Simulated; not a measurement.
# Run report: CH8OSi28, geometry relaxation (part 1 of 4)

System: CH8OSi28 (slab, 38 atoms in the cell).
Method: DFT PBE+D3(BJ), scalar-relativistic, plane waves, PAW, no spin polarisation.

The structure derives from an entry of the Crystallography Open Database. The input holds or restrains some coordinates. Forces given for the steps count only the free coordinates.

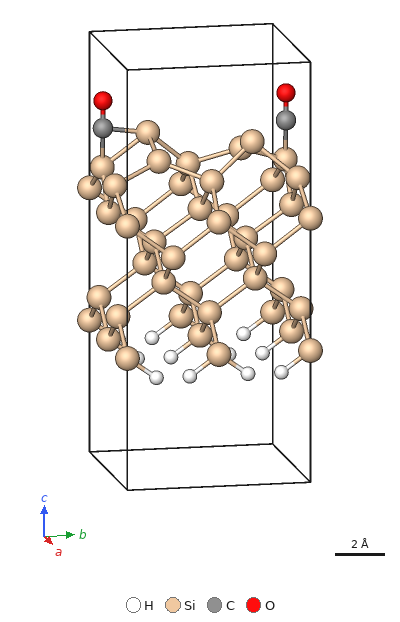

Figure 1. The input geometry (ball-and-stick view of the cell of the calculation, with the vacuum cut short, seen slightly off an axis). An atom can appear more than once, as a periodic image.

## Input
```yaml
crystal:
  lattice:
    - [7.6671912405, 0.0, 0.0]
    - [0.0, 7.6671912405, 0.0]
    - [0.0, 0.0, 29.2426103782]
  atoms:
    - { symbol: H, position: [0.5, 0.3413258569, 0.2906717249] }
    - { symbol: H, position: [0.5, 0.6586741431, 0.2906717249] }
    - { symbol: H, position: [0.5, 0.8413258569, 0.2906717249] }
    - { symbol: H, position: [0.5, 0.1586741431, 0.2906717249] }
    - { symbol: H, position: [0.0, 0.6586741431, 0.2906717249] }
    - { symbol: H, position: [0.0, 0.3413258569, 0.2906717249] }
    - { symbol: H, position: [0.0, 0.1586741431, 0.2906717249] }
    - { symbol: H, position: [0.0, 0.8413258569, 0.2906717249] }
    - { symbol: Si, position: [0.5, 0.5, 0.3200920123] }
    - { symbol: Si, position: [0.5, 0.0, 0.3200920123] }
    - { symbol: Si, position: [0.0, 0.5, 0.3200920123] }
    - { symbol: Si, position: [0.0, 0.0, 0.3200920123] }
    - { symbol: Si, position: [0.75, 0.5, 0.3664415246] }
    - { symbol: Si, position: [0.75, 0.0, 0.3664415246] }
    - { symbol: Si, position: [0.25, 0.5, 0.3664415246] }
    - { symbol: Si, position: [0.25, 0.0, 0.3664415246] }
    - { symbol: Si, position: [0.75, 0.75, 0.4127910369] }
    - { symbol: Si, position: [0.75, 0.25, 0.4127910369] }
    - { symbol: Si, position: [0.25, 0.75, 0.4127910369] }
    - { symbol: Si, position: [0.25, 0.25, 0.4127910369] }
    - { symbol: Si, position: [0.0013273794, 0.75, 0.4615823599] }
    - { symbol: Si, position: [-0.0013273794, 0.25, 0.4615823599] }
    - { symbol: Si, position: [0.5012195411, 0.75, 0.4568725199] }
    - { symbol: Si, position: [0.4987804589, 0.25, 0.4568725199] }
    - { symbol: Si, position: [0.0, 0.0, 0.5098786539] }
    - { symbol: Si, position: [0.0, 0.5, 0.5098786539] }
    - { symbol: Si, position: [0.5, 0.0, 0.5018668779] }
    - { symbol: Si, position: [0.5, 0.5, 0.5018668779] }
    - { symbol: Si, position: [0.2614780164, 0.0155182387, 0.5536828369] }
    - { symbol: Si, position: [0.2614780164, 0.4844817613, 0.5536828369] }
    - { symbol: Si, position: [0.7385219836, -0.0155182387, 0.5536828369] }
    - { symbol: Si, position: [0.7385219836, 0.5155182387, 0.5536828369] }
    - { symbol: Si, position: [0.3296794717, 0.25, 0.6045578096] }
    - { symbol: Si, position: [0.3763134349, 0.75, 0.579276577] }
    - { symbol: Si, position: [0.6236865651, 0.25, 0.579276577] }
    - { symbol: Si, position: [0.6703205283, 0.75, 0.6045578096] }
    - { symbol: C, position: [0.3529964533, 0.0, 0.6148168117] }
    - { symbol: O, position: [0.3529964533, 0.0, 0.6541429862] }
basis:
  ecutwfc: 420
kpoints:
  mp_grid: { grid: [4, 4, 1] }
hamiltonian:
  xc: pbe
  dispersion: d3bj
scf:
  occupations: { method: gaussian, width: 0.05 }
output:
  forces: true
  eigenvalues: true
  write_density: true
  write_potential: true
  elf: true
  volumetric_format: npy
relax:
  adjacent_minimum: "off"
  f_tol: 0.03
  max_steps: 70
  constraints:
    - { sites: [0, 1, 2, 3, 4, 5, 6, 7, 8, 9, 10, 11, 12, 13, 14, 15, 16, 17, 18, 19] }
efield:
  axis: 3
  dipole_correction: true
```

Run on 4 threads of AMD EPYC (Zen 3), 189 GiB of memory available, shared host.

Run as:
```bash
dft run input.yaml --threads 4 --pin off --max-ram 10240MiB --backend cpu --events-out ev --progress --plain --runs-dir out
```

## The program's output
```
Engine: dft, x86_64-unknown-linux-gnu
Pseudopotentials: kind: paw
Pseudopotential: H, paw, valence charge 1, recommended cutoff 420 eV (normal), H.paw
Pseudopotential: Si, paw, valence charge 4, recommended cutoff 420 eV (normal), Si.paw
Pseudopotential: C, paw, valence charge 4, recommended cutoff 420 eV (normal), C.paw
Pseudopotential: O, paw, valence charge 6, recommended cutoff 420 eV (normal), O.paw
Functional definition: PBE
  parameter kappa = 0.804
  parameter beta = 0.06672455060314922
  exchange = pbe_x(kappa = kappa, mu = beta*pi^2/3)
  correlation = pbe_c(beta = beta)
Crystal: 38 atoms, lattice volume = 1719.051 Å³
Basis set: ecut = 420 eV, 33557 PW (Γ), exchange–correlation on 108×108×400 points (8 copies of the dense FFT grid, shifted against one another)
Bands: 103, of which v1, the nominal top of the filled ones, is band 65 counted from 1 (64 counted from 0)
Symmetry: 1 space group operations
Space group: P1 (ITA 1), of the structure as read, at distance tolerance 1.2e-4 Å
k-points: 10 of 16 (time reversal used)
Non-local potential: H, projectors of the file, l = 0: 2, l = 1: 1
Non-local potential: Si, projectors of the file, l = 0: 2, l = 1: 2, l = 2: 2
Non-local potential: C, projectors of the file, l = 0: 2, l = 1: 2, l = 2: 1
Non-local potential: O, projectors of the file, l = 0: 2, l = 1: 2, l = 2: 1
PAW form: soft (Blöchl's): semilocal exchange-correlation on the pseudo side does not see the compensation charge
PAW one-centre angular grid: H, 110 points (default); XC on 64 Gauss nodes
PAW one-centre angular grid: Si, 110 points (default); XC on 64 Gauss nodes
PAW one-centre angular grid: C, 110 points (default); XC on 64 Gauss nodes
PAW one-centre angular grid: O, 110 points (default); XC on 64 Gauss nodes
Initial density: superposition of atomic densities (neutral atoms: chi_scale 0, normalization atom), corrected by the library's trained network
Initial wavefunctions: pseudopotential atomic-orbital guess
Functional: x = pbe(κ = 0.804, μ = 0.2195149727645171), c = pbe(β = 0.06672455060314922)
SCF iter   1: F=—  HF=-18744.645006 eV  |F-HF|=—  |Δ(HF+E_count)|=         —  Δρ=3.13e-3  dr2=4.98e-1  ethr=1.77e-3  p=-0.380 e·Å  D=-4.00e-2 V/Å  ΔV_dip=1.17 eV  dr2_dipole=1.25e-1  V_vac-E_F(+/−)=4.91/3.74 eV  ⟨swp⟩=7.6  Hψ=5704  notcnv=0  defer=177
efield: sawtooth ramp at fractional position 0.9224 (placed from the atoms, in the widest stretch of the axis that holds none; the zero of the levels goes with the place), width 0.1000; the density the first Hamiltonian is built on has a dipole p = -0.380 e·Å; the dipole correction subtracts the counter field D = -4.00e-2 V/Å, which shifts the + side's vacuum level by +1.17 eV against the − side's; the planar-averaged density in the ramp window peaks in size at 8.3e-6 e/Å³
preconditioner: auto → LDOS  [metal: Δε(μ)=0.027 eV  Ē_g=8.245 eV  σ=0.050 eV  W_gap=0.30  n_scr=156 (ndim 8)  ℏωp=10.1 eV  f_vac=0.582  D(μ)=5.85/eV (n_scr^D=6)  β→1.0]
SCF iter   2: F=—  HF=-18744.795142 eV  |F-HF|=—  |Δ(HF+E_count)|=   1.50e-1  Δρ=2.84e-3  dr2=1.35e0  ethr=3.83e-4  p=-0.002 e·Å  D=-2.58e-4 V/Å  ΔV_dip=0.01 eV  dr2_dipole=2.18e-1  V_vac-E_F(+/−)=4.90/4.90 eV  ⟨swp⟩=3.7  Hψ=2032  notcnv=0  defer=324  recentre
SCF iter   3: F=—  HF=-18744.605081 eV  |F-HF|=—  |Δ(HF+E_count)|=   1.90e-1  Δρ=1.42e-3  dr2=1.28e-1  ethr=3.83e-4  p=-0.319 e·Å  D=-3.35e-2 V/Å  ΔV_dip=0.98 eV  dr2_dipole=3.81e-2  V_vac-E_F(+/−)=4.89/3.91 eV  ⟨swp⟩=3.7  Hψ=1297  notcnv=0  defer=324
SCF iter   4: F=—  HF=-18744.588422 eV  |F-HF|=—  |Δ(HF+E_count)|=   1.67e-2  Δρ=6.32e-4  dr2=1.29e-2  ethr=9.86e-5  p=-0.235 e·Å  D=-2.47e-2 V/Å  ΔV_dip=0.72 eV  dr2_dipole=6.23e-4  V_vac-E_F(+/−)=4.86/4.14 eV  ⟨swp⟩=1.1  Hψ=1191  notcnv=0  defer=323
SCF iter   5: F=—  HF=-18744.588600 eV  |F-HF|=—  |Δ(HF+E_count)|=   1.78e-4  Δρ=4.17e-4  dr2=4.29e-3  ethr=9.96e-6  p=-0.232 e·Å  D=-2.44e-2 V/Å  ΔV_dip=0.71 eV  dr2_dipole=1.18e-4  V_vac-E_F(+/−)=4.85/4.14 eV  ⟨swp⟩=2.6  Hψ=1227  notcnv=0  defer=323
SCF iter   6: F=—  HF=-18744.589383 eV  |F-HF|=—  |Δ(HF+E_count)|=   7.82e-4  Δρ=2.39e-4  dr2=1.58e-3  ethr=3.30e-6  p=-0.227 e·Å  D=-2.39e-2 V/Å  ΔV_dip=0.70 eV  dr2_dipole=1.29e-5  V_vac-E_F(+/−)=4.84/4.14 eV  ⟨swp⟩=2.0  Hψ=1081  notcnv=0  defer=323
SCF iter   7: F=—  HF=-18744.589744 eV  |F-HF|=—  |Δ(HF+E_count)|=   3.62e-4  Δρ=1.13e-4  dr2=3.89e-4  ethr=1.22e-6  p=-0.226 e·Å  D=-2.38e-2 V/Å  ΔV_dip=0.70 eV  dr2_dipole=1.22e-10  V_vac-E_F(+/−)=4.84/4.14 eV  ⟨swp⟩=2.1  Hψ=1101  notcnv=0  defer=323
SCF iter   8: F=—  HF=-18744.589847 eV  |F-HF|=—  |Δ(HF+E_count)|=   1.03e-4  Δρ=4.63e-5  dr2=9.56e-5  ethr=2.99e-7  p=-0.225 e·Å  D=-2.37e-2 V/Å  ΔV_dip=0.69 eV  dr2_dipole=1.33e-6  V_vac-E_F(+/−)=4.83/4.14 eV  ⟨swp⟩=2.0  Hψ=1274  notcnv=0  defer=323
SCF iter   9: F=—  HF=-18744.589857 eV  |F-HF|=—  |Δ(HF+E_count)|=   9.95e-6  Δρ=2.28e-5  dr2=2.41e-5  ethr=7.35e-8  p=-0.225 e·Å  D=-2.37e-2 V/Å  ΔV_dip=0.69 eV  dr2_dipole=8.38e-7  V_vac-E_F(+/−)=4.83/4.14 eV  ⟨swp⟩=2.0  Hψ=1134  notcnv=0  defer=323
SCF iter  10: F=-18744.589858 eV  HF=-18744.589859 eV  |F-HF|=1.38e-6  |Δ(HF+E_count)|=   2.12e-6  Δρ=1.08e-5  dr2=5.68e-6  ethr=1.73e-8  p=-0.225 e·Å  D=-2.37e-2 V/Å  ΔV_dip=0.69 eV  dr2_dipole=3.18e-7  V_vac-E_F(+/−)=4.83/4.14 eV  ⟨swp⟩=29.9  Hψ=12779  notcnv=0
WARN: dispersion: an atom stands within reach of a switch of its C6 between two reference coordination numbers of its element: through that C6 alone, e_disp changes by 0.025 eV or more while the distances to its neighbours run over a stretch of 0.05 Å that contains this geometry (sites counted from 0 in the run's list of atoms or, in a supercell that it derives, in that cell's: here a list of 38) — site 34 (Si): coordination number 3.344 (about 3.19 to 3.50 with every neighbour 0.05 Å farther or nearer), switch near 3.404 between the references 2.941 (weight 0.61) and 3.868 (weight 0.39), e_disp changing by some 0.03 eV. This is how the published method behaves, and the energy and the forces stay consistent. Where you compare this geometry's total energy with another's, compare their components.e_disp too, and, where the geometries are yours to choose, keep both on one side of the switch, which a site's coordination number tells: a relaxation that ends in reach of it can search the other side under relax.adjacent_minimum: search, except where no move that the cell, the constraints and the symmetry allow carries the atom there
SCF 1 converged in 10 iterations: F = -18744.589858 eV  dr2 = 5.68e-6
  Residual-converged pass: ⟨swp⟩=1.1  Hψ=1071  notcnv=0  max |occ|·‖R‖ = 7.0e-9 eV (tolerance 1.0e-8 eV)  dr2=5.68e-6  dr2_onsite=4.35e-8  max |Δocc| = 2.3e-10
  greatest PAW one-centre occupation: 0.891 electrons in one spin orbital (limit 2), on the O atom at site 37 (counted from 0), in its partial waves of l = 0
relax step   1: F+E_penalty+E_count = -18744.58985770 eV  Δ(F+E_penalty+E_count) = +0.000e0 eV  max|allowed force component| = 6.266e0 eV/Å  Δτ_max = 0.0000 Å  (10 SCF iters, dr2 threshold 2.25e-5 eV, accepted)
Initial density: handed on by an earlier stage of this run
Initial wavefunctions: those handed on with the density
iter 1 solved again at ethr=2.08e-4 eV; its pass at ethr=3.10e-3 eV (dr2=2.71e-1 eV) is discarded
SCF iter   1: F=—  HF=-18745.401401 eV  |F-HF|=—  |Δ(HF+E_count)|=         —  Δρ=4.98e-3  dr2=2.76e-1  ethr=2.08e-4  p=-0.225 e·Å  D=-2.37e-2 V/Å  ΔV_dip=0.69 eV  dr2_dipole=1.04e-3  V_vac-E_F(+/−)=4.80/4.11 eV  ⟨swp⟩=2.0  Hψ=4195  notcnv=0  defer=325
efield: sawtooth ramp at fractional position 0.9224 (handed on by an earlier solve), width 0.1000; the density the first Hamiltonian is built on has a dipole p = -0.225 e·Å; the dipole correction subtracts the counter field D = -2.37e-2 V/Å, which shifts the + side's vacuum level by +0.69 eV against the − side's; the planar-averaged density in the ramp window peaks in size at 1.7e-6 e/Å³
preconditioner: auto → LDOS  [metal: Δε(μ)=0.008 eV  Ē_g=8.224 eV  σ=0.050 eV  W_gap=0.09  n_scr=156 (ndim 8)  ℏωp=10.1 eV  f_vac=0.583  D(μ)=7.72/eV (n_scr^D=20)  β→1.0]
SCF iter   2: F=—  HF=-18745.344541 eV  |F-HF|=—  |Δ(HF+E_count)|=   5.69e-2  Δρ=2.19e-3  dr2=9.09e-2  ethr=2.08e-4  p=-0.260 e·Å  D=-2.73e-2 V/Å  ΔV_dip=0.80 eV  dr2_dipole=1.62e-3  V_vac-E_F(+/−)=4.91/4.11 eV  ⟨swp⟩=3.0  Hψ=1791  notcnv=0  defer=325
SCF iter   3: F=—  HF=-18745.326619 eV  |F-HF|=—  |Δ(HF+E_count)|=   1.79e-2  Δρ=7.11e-4  dr2=1.42e-2  ethr=6.99e-5  p=-0.260 e·Å  D=-2.73e-2 V/Å  ΔV_dip=0.80 eV  dr2_dipole=4.16e-4  V_vac-E_F(+/−)=4.91/4.11 eV  ⟨swp⟩=2.1  Hψ=1697  notcnv=0  defer=325
SCF iter   4: F=—  HF=-18745.326153 eV  |F-HF|=—  |Δ(HF+E_count)|=   4.66e-4  Δρ=4.36e-4  dr2=8.25e-3  ethr=1.09e-5  p=-0.263 e·Å  D=-2.76e-2 V/Å  ΔV_dip=0.81 eV  dr2_dipole=1.27e-4  V_vac-E_F(+/−)=4.91/4.10 eV  ⟨swp⟩=2.0  Hψ=1278  notcnv=0  defer=325
SCF iter   5: F=—  HF=-18745.325539 eV  |F-HF|=—  |Δ(HF+E_count)|=   6.14e-4  Δρ=2.80e-4  dr2=2.75e-3  ethr=6.34e-6  p=-0.267 e·Å  D=-2.81e-2 V/Å  ΔV_dip=0.82 eV  dr2_dipole=5.96e-5  V_vac-E_F(+/−)=4.92/4.10 eV  ⟨swp⟩=2.0  Hψ=1076  notcnv=0  defer=325
SCF iter   6: F=—  HF=-18745.325623 eV  |F-HF|=—  |Δ(HF+E_count)|=   8.39e-5  Δρ=1.44e-4  dr2=5.55e-4  ethr=2.11e-6  p=-0.268 e·Å  D=-2.82e-2 V/Å  ΔV_dip=0.82 eV  dr2_dipole=2.41e-5  V_vac-E_F(+/−)=4.93/4.10 eV  ⟨swp⟩=2.6  Hψ=1282  notcnv=0  defer=325
SCF iter   7: F=—  HF=-18745.325772 eV  |F-HF|=—  |Δ(HF+E_count)|=   1.49e-4  Δρ=4.94e-5  dr2=7.50e-5  ethr=4.27e-7  p=-0.271 e·Å  D=-2.86e-2 V/Å  ΔV_dip=0.84 eV  dr2_dipole=2.07e-6  V_vac-E_F(+/−)=4.93/4.10 eV  ⟨swp⟩=2.0  Hψ=1319  notcnv=0  defer=324
SCF iter   8: F=-18745.325802 eV  HF=-18745.325810 eV  |F-HF|=7.20e-6  |Δ(HF+E_count)|=   3.77e-5  Δρ=2.60e-5  dr2=2.62e-5  ethr=5.77e-8  p=-0.270 e·Å  D=-2.85e-2 V/Å  ΔV_dip=0.83 eV  dr2_dipole=5.29e-7  V_vac-E_F(+/−)=4.93/4.10 eV  ⟨swp⟩=27.0  Hψ=12769  notcnv=0
WARN: dispersion: an atom stands within reach of a switch of its C6 between two reference coordination numbers of its element: through that C6 alone, e_disp changes by 0.025 eV or more while the distances to its neighbours run over a stretch of 0.05 Å that contains this geometry (sites counted from 0 in the run's list of atoms or, in a supercell that it derives, in that cell's: here a list of 38) — site 34 (Si): coordination number 3.381 (about 3.22 to 3.54 with every neighbour 0.05 Å farther or nearer), switch near 3.404 between the references 2.941 (weight 0.54) and 3.868 (weight 0.46), e_disp changing by some 0.03 eV. This is how the published method behaves, and the energy and the forces stay consistent. Where you compare this geometry's total energy with another's, compare their components.e_disp too, and, where the geometries are yours to choose, keep both on one side of the switch, which a site's coordination number tells: a relaxation that ends in reach of it can search the other side under relax.adjacent_minimum: search, except where no move that the cell, the constraints and the symmetry allow carries the atom there
SCF 2 converged in 8 iterations: F = -18745.325802 eV  dr2 = 2.62e-5
[... from here on the iterations of each SCF are left out, up to the last one ...]
relax step   2: F+E_penalty+E_count = -18745.32580230 eV  Δ(F+E_penalty+E_count) = -7.359e-1 eV  max|allowed force component| = 1.813e0 eV/Å  Δτ_max = 0.1947 Å  (8 SCF iters, dr2 threshold 1.00e-4 eV, accepted)
[... from here on the SCF iterations and repeated set-up lines of each step are left out, up to the last step ...]
SCF 3 converged in 8 iterations: F = -18745.766128 eV  dr2 = 9.27e-5
relax step   3: F+E_penalty+E_count = -18745.76612847 eV  Δ(F+E_penalty+E_count) = -4.403e-1 eV  max|allowed force component| = 4.147e0 eV/Å  Δτ_max = 0.1948 Å  (8 SCF iters, dr2 threshold 1.00e-4 eV, accepted)
SCF 4 converged in 7 iterations: F = -18746.200367 eV  dr2 = 4.26e-6
relax step   4: F+E_penalty+E_count = -18746.20036729 eV  Δ(F+E_penalty+E_count) = -4.342e-1 eV  max|allowed force component| = 5.185e0 eV/Å  Δτ_max = 0.1951 Å  (7 SCF iters, dr2 threshold 1.00e-4 eV, accepted)
SCF 5 converged in 6 iterations: F = -18746.632097 eV  dr2 = 8.65e-5
```

Timing: the PBE+D3(BJ) relaxation behind this (38 atoms in its input) took 75 min on 4 threads of AMD EPYC (Zen 3). The machine was shared, so the time is rough. The program was a development build.
